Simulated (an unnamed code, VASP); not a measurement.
# NbN: VASP beside the unnamed code

One calculation is typed for both programs; each brings its own data sets and cutoff. How far apart do they land?

Program: the unnamed code. Level of theory: plane waves, with VASP 6.6.1 beside it; relaxation of cell and atoms at PBE. Results are calculated unless marked as measured.

**1. The structure**

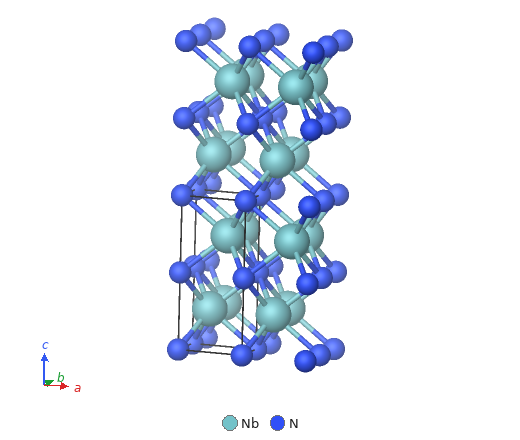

The cell as given, slightly off an axis (niobium teal, nitrogen blue). 2×2×2 cells are drawn. Bonds to atoms that aren't drawn are left out. Some periodic images of atoms are drawn too.

**2. VASP: relaxation of cell and atoms, PBE**

The relaxed volume is the usual yardstick between codes: its relative difference is about their pressure difference at one cell divided by the bulk modulus.

Lines of VASP's logs that name or quote its potential files are left out.

INCAR reads:

```
SYSTEM = NbN
PREC = Accurate
ENCUT = 520
EDIFF = 1E-06
NELM = 100
ISMEAR = 0
SIGMA = 0.05
LREAL = .FALSE.
ALGO = Normal
GGA = PE
NBANDS = 24
LASPH = .TRUE.
LORBIT = 11
LWAVE = .FALSE.
LCHARG = .FALSE.
KPAR = 8
IBRION = 2
NSW = 50
ISIF = 3
EDIFFG = -0.006
```

POSCAR reads:

```
NbN
1.0
    2.9963781482      0.0000000000      0.0000000000
   -1.4981890741      2.5949395957      0.0000000000
    0.0000000000      0.0000000000      5.5928352494
Nb N
2 2
Direct
    0.6666666667      0.3333333333      0.7500000000
    0.3333333333      0.6666666667      0.2500000000
    0.0000000000      0.0000000000      0.5000000000
    0.0000000000      0.0000000000      0.0000000000
```

KPOINTS reads:

```
Automatic mesh
0
Gamma
14 14 6
0 0 0
```

The projector-augmented-wave data sets are Nb_sv and N (PBE family, release 64).

On the command line:

```
> mpirun -np 8 vasp_std
```

Numbers of over 12 decimals in the logs are rounded to 6 here.

Output:

```text
[banner, memory and clock lines left out]
running    8 mpi-ranks, on    1 nodes
 distrk:  each k-point on    1 cores,    8 groups
 distr:  one band on    1 cores,    1 groups

 POSCAR found type information on POSCAR NbN
 POSCAR found :  2 types and       4 ions
|                                                                             |
|           W    W    AA    RRRRR   N    N  II  N    N   GGGG   !!!           |
|           W    W   A  A   R    R  NN   N  II  NN   N  G    G  !!!           |
|           W    W  A    A  R    R  N N  N  II  N N  N  G       !!!           |
|           W WW W  AAAAAA  RRRRR   N  N N  II  N  N N  G  GGG   !            |
|           WW  WW  A    A  R   R   N   NN  II  N   NN  G    G                |
|           W    W  A    A  R    R  N    N  II  N    N   GGGG   !!!           |
|                                                                             |
|     For optimal performance we recommend to set                             |
|       NCORE = 2 up to number-of-cores-per-socket                            |
|     NCORE specifies how many cores store one orbital (NPAR=cpu/NCORE).      |
|     This setting can greatly improve the performance of VASP for DFT.       |
|     The default, NCORE=1 might be grossly inefficient on modern             |
|     multi-core architectures or massively parallel machines. Do your        |
|     Unfortunately you need to use the default for GW and RPA                |
|     calculations (for HF NCORE is supported but not extensively tested      |
|     yet).                                                                   |
|                                                                             |

 LDA part: xc-table for (Slater+PW92), standard interpolation
 POSCAR, INCAR and KPOINTS ok, starting setup
 FFT: planning ... GRIDC
 FFT: planning ... GRID_SOFT
 FFT: planning ... GRID
 WAVECAR not read
 entering main loop
       N       E                     dE             d eps       ncg     rms          rms(c)
DAV:   1     0.402682669036E+03    0.40268E+03   -0.20361E+04  4608   0.160E+03
DAV:   2    -0.122159682640E+02   -0.41490E+03   -0.40489E+03  5488   0.602E+02
DAV:   3    -0.462009963188E+02   -0.33985E+02   -0.33318E+02  8216   0.134E+02
DAV:   4    -0.480370895911E+02   -0.18361E+01   -0.18296E+01  6864   0.270E+01
DAV:   5    -0.481194964203E+02   -0.82407E-01   -0.82354E-01  7688   0.561E+00    0.175E+01
DAV:   6    -0.418579383688E+02    0.62616E+01   -0.38518E+01  7064   0.397E+01    0.603E+00
DAV:   7    -0.416872399471E+02    0.17070E+00   -0.29415E+00  7944   0.118E+01    0.370E+00
DAV:   8    -0.416817619992E+02    0.54779E-02   -0.38544E-01  6744   0.395E+00    0.967E-01
DAV:   9    -0.416787765068E+02    0.29855E-02   -0.76221E-02  8632   0.201E+00    0.519E-01
DAV:  10    -0.416788226109E+02   -0.46104E-04   -0.13970E-02  6744   0.104E+00    0.137E-01
DAV:  11    -0.416786595115E+02    0.16310E-03   -0.12873E-03  7120   0.368E-01    0.501E-02
DAV:  12    -0.416786551732E+02    0.43384E-05   -0.41167E-05  7088   0.546E-02    0.284E-02
DAV:  13    -0.416786564396E+02   -0.12664E-05   -0.10395E-05  6152   0.227E-02    0.791E-03
DAV:  14    -0.416786552303E+02    0.12093E-05   -0.43840E-06  5592   0.141E-02    0.235E-03
DAV:  15    -0.416786551115E+02    0.11880E-06   -0.26588E-07  4208   0.575E-03
   1 F= -.41678655E+02 E0= -.41677890E+02  d E =-.416787E+02
 curvature:   0.00 expect dE= 0.000E+00 dE for cont linesearch  0.000E+00
 trial: gam= 0.00000 g(F)=  0.129E-47 g(S)=  0.531E-01 ort = 0.000E+00 (trialstep = 0.100E+01)
 search vector abs. value=  0.531E-01
 bond charge predicted
       N       E                     dE             d eps       ncg     rms          rms(c)
DAV:   1    -0.420753026810E+02   -0.39665E+00   -0.17039E+01  5440   0.474E+01    0.556E+00
DAV:   2    -0.417456871897E+02    0.32962E+00   -0.13007E+00  6408   0.119E+01    0.229E+00
DAV:   3    -0.416322975575E+02    0.11339E+00   -0.43572E-01  7880   0.589E+00    0.900E-01
DAV:   4    -0.416424561654E+02   -0.10159E-01   -0.69734E-02  7112   0.131E+00    0.387E-01
DAV:   5    -0.416489331268E+02   -0.64770E-02   -0.22329E-02  9000   0.947E-01    0.273E-01
DAV:   6    -0.416497609186E+02   -0.82779E-03   -0.22501E-03  6392   0.367E-01    0.780E-02
DAV:   7    -0.416498828276E+02   -0.12191E-03   -0.56872E-04  8208   0.148E-01    0.200E-02
DAV:   8    -0.416498839985E+02   -0.11709E-05   -0.34381E-05  6320   0.442E-02    0.161E-02
DAV:   9    -0.416498808968E+02    0.31017E-05   -0.63203E-06  5736   0.266E-02    0.346E-03
DAV:  10    -0.416498809095E+02   -0.12685E-07   -0.33120E-07  3744   0.752E-03
   2 F= -.41649881E+02 E0= -.41649177E+02  d E =0.287742E-01
 trial-energy change:    0.028774  1 .order    0.030097   -0.053102    0.113297
 step:   0.3297(harm=  0.3191)  dis= 0.00000  next Energy=   -41.687456 (dE=-0.880E-02)
 bond charge predicted
       N       E                     dE             d eps       ncg     rms          rms(c)
DAV:   1    -0.418709735713E+02   -0.22109E+00   -0.75946E+00  5464   0.318E+01    0.341E+00
DAV:   2    -0.417334111221E+02    0.13756E+00   -0.62769E-01  6920   0.805E+00    0.158E+00
DAV:   3    -0.416796746497E+02    0.53736E-01   -0.19289E-01  7832   0.394E+00    0.509E-01
DAV:   4    -0.416842339878E+02   -0.45593E-02   -0.35120E-02  7120   0.811E-01    0.271E-01
DAV:   5    -0.416854836040E+02   -0.12496E-02   -0.25304E-03  7552   0.312E-01    0.209E-01
DAV:   6    -0.416875093101E+02   -0.20257E-02   -0.49907E-03  8568   0.431E-01    0.863E-02
DAV:   7    -0.416875550440E+02   -0.45734E-04   -0.27363E-04  7272   0.143E-01    0.224E-02
DAV:   8    -0.416875700176E+02   -0.14974E-04   -0.34484E-05  7584   0.455E-02    0.503E-03
DAV:   9    -0.416875698735E+02    0.14415E-06   -0.14331E-06  4648   0.869E-03
   3 F= -.41687570E+02 E0= -.41686819E+02  d E =-.891476E-02
 curvature:  -0.16 expect dE=-0.149E-05 dE for cont linesearch -0.124E-05
 trial: gam=-0.01194 g(F)=  0.139E-46 g(S)=  0.936E-05 ort = 0.643E-03 (trialstep = 0.866E+00)
 search vector abs. value=  0.158E-05
 reached required accuracy - stopping structural energy minimisation
```

OUTCAR, selected parts (step 2):

```text
ion  position               nearest neighbor table
   1  0.667  0.333  0.750-   3 2.22   4 2.22   3 2.22   4 2.22   3 2.22   4 2.22
   2  0.333  0.667  0.250-   3 2.22   4 2.22   3 2.22   4 2.22   3 2.22   4 2.22
   3  0.000  0.000  0.500-   1 2.22   2 2.22   1 2.22   2 2.22   1 2.22   2 2.22
   4  0.000  0.000  0.000-   1 2.22   2 2.22   1 2.22   2 2.22   1 2.22   2 2.22

  LATTYP: Found a hexagonal cell.
 ALAT       =     2.9963781482
 C/A-ratio  =     1.8665318504

 Subroutine GETGRP returns: Found 24 space group operations
 (whereof 12 operations were pure point group operations)

The static configuration has the point symmetry D_3d.
 The point group associated with its full space group is D_6h.

 Found     96 irreducible k-points:

   k-points           NKPTS =     96   k-points in BZ     NKDIM =     96   number of bands    NBANDS=     24

   dimension x,y,z NGX =    24 NGY =   24 NGZ =   42
   dimension x,y,z NGXF=    48 NGYF=   48 NGZF=   84

   ENCUT  =  520.0 eV  38.22 Ry    6.18 a.u.   5.57  5.57 10.40*2*pi/ulx,y,z

   NELECT =      36.0000    total number of electrons

 k-points in reciprocal lattice and weights: Automatic mesh
   0.00000000  0.00000000  0.00000000       0.001
   0.07142857  0.00000000  0.00000000       0.005
   0.14285714  0.00000000  0.00000000       0.005
   0.21428571 -0.00000000  0.00000000       0.005
   0.28571429  0.00000000  0.00000000       0.005
   0.35714286 -0.00000000  0.00000000       0.005
   0.42857143 -0.00000000  0.00000000       0.005
   0.50000000  0.00000000  0.00000000       0.003
   0.07142857  0.07142857  0.00000000       0.005
[...]
0.28571429  0.28571429  0.50000000       0.005
   0.35714286  0.28571429  0.50000000       0.005

 average (electrostatic) potential at core
       1 -76.3223       2 -76.3223       3 -56.5898       4 -56.5898

 E-fermi :  13.4660

 k-point     1 :       0.0000    0.0000    0.0000
  band No.  band energies     occupation
    ...
     15       9.3983      2.00000
     16      10.5917      2.00000
     17      10.7100      2.00000
     18      12.3971      2.00000
     19      12.3971      2.00000
     20      13.7675      0.00000
     21      13.7675      0.00000
     22      14.0629      0.00000
     23      15.8884      0.00000
     24      16.8780      0.00000

 k-point     2 :       0.0714    0.0000    0.0000
  band No.  band energies     occupation
    ...
     15       9.2377      2.00000
     16      10.4877      2.00000
     17      10.7497      2.00000
     18      11.9471      2.00000
     19      12.5504      2.00000
     20      13.9422      0.00000
     21      14.2012      0.00000
     22      14.5036      0.00000
     23      16.2516      0.00000
     24      16.6987      0.00000

 k-point     3 :       0.1429    0.0000    0.0000
  band No.  band energies     occupation
    ...
     15       8.8462      2.00000
     16      10.2086      2.00000
     17      10.9760      2.00000
     18      11.4238      2.00000
     19      13.0004      2.00000
     20      14.3472      0.00000
     21      15.1500      0.00000
     22      15.1656      0.00000
     23      16.2204      0.00000
     24      16.7854      0.00000

  Total       -0.0194188     -0.0194188     -0.0047196      0.0000000      0.0000000      0.0000000
  in kB       -0.7258840     -0.7258840     -0.1764198      0.0000000      0.0000000      0.0000000
  external PRESSURE =      -0.5427293 kB  Pullay stress =       0.0000000 kB

  energy-cutoff  :      520.00
  volume of cell :       42.86
      direct lattice vectors                 reciprocal lattice vectors
     2.981716770 -0.000000000 -0.000000000     0.335377260  0.193630151  0.000000000
    -1.490858385  2.582242470  0.000000000     0.000000000  0.387260303  0.000000000
     0.000000000  0.000000000  5.566769525     0.000000000  0.000000000  0.179637399

 POSITION                                       TOTAL-FORCE (eV/Angst)
 -----------------------------------------------------------------------------------
      1.49086      0.86075      4.17508         0.000000      0.000000      0.000000
     -0.00000      1.72149      1.39169        -0.000000     -0.000000      0.000000
     -0.00000      0.00000      2.78338        -0.000000      0.000000      0.000000
     -0.00000      0.00000      0.00000        -0.000000      0.000000      0.000000
 -----------------------------------------------------------------------------------
    total drift:                               -0.000000      0.000000     -0.000000

  FREE ENERGIE OF THE ION-ELECTRON SYSTEM (eV)
  ---------------------------------------------------
  free  energy   TOTEN  =       -41.6875698735 eV

  energy  without entropy=      -41.6860689038  energy(sigma->0) =      -41.68681939

 reached required accuracy - stopping structural energy minimisation

 total charge
# of ion       s       p       d       tot
------------------------------------------
    1        2.152   6.062   2.424  10.638
    2        2.152   6.062   2.424  10.638
    3        1.234   2.506   0.000   3.741
    4        1.234   2.506   0.000   3.741
--------------------------------------------------
tot          6.773  17.136   4.849  28.758

[... 3 further parts left out ...]
```

CONTCAR:

```
NbN
   1.00000000000000
     2.9817167698763081   -0.0000000000000000   -0.0000000000000000
    -1.4908583849381540    2.5822424696169795    0.0000000000000000
     0.0000000000000000    0.0000000000000000    5.5667695249414963
  Nb              N
     2     2
Direct
     0.6666666667000030    0.3333333332999970    0.7500000000000000
     0.3333333332999970    0.6666666667000030    0.2500000000000000
     0.0000000000000000    0.0000000000000000    0.5000000000000000
     0.0000000000000000    0.0000000000000000    0.0000000000000000
```

[end of part 1 of 2]

[Lines on the potential files, build, host, timing and source positions are cut from VASP's logs without a mark.]

[Logs are printed without paths, hosts, clocks, repeated set-up lines and the standing remarks that a program may print on its own settings, such as how far it seeks lower states.]

[Hosts, paths, dates, database ids (printed as entryN), source tags and the programs' standing remarks are cut or masked in the printed files.]
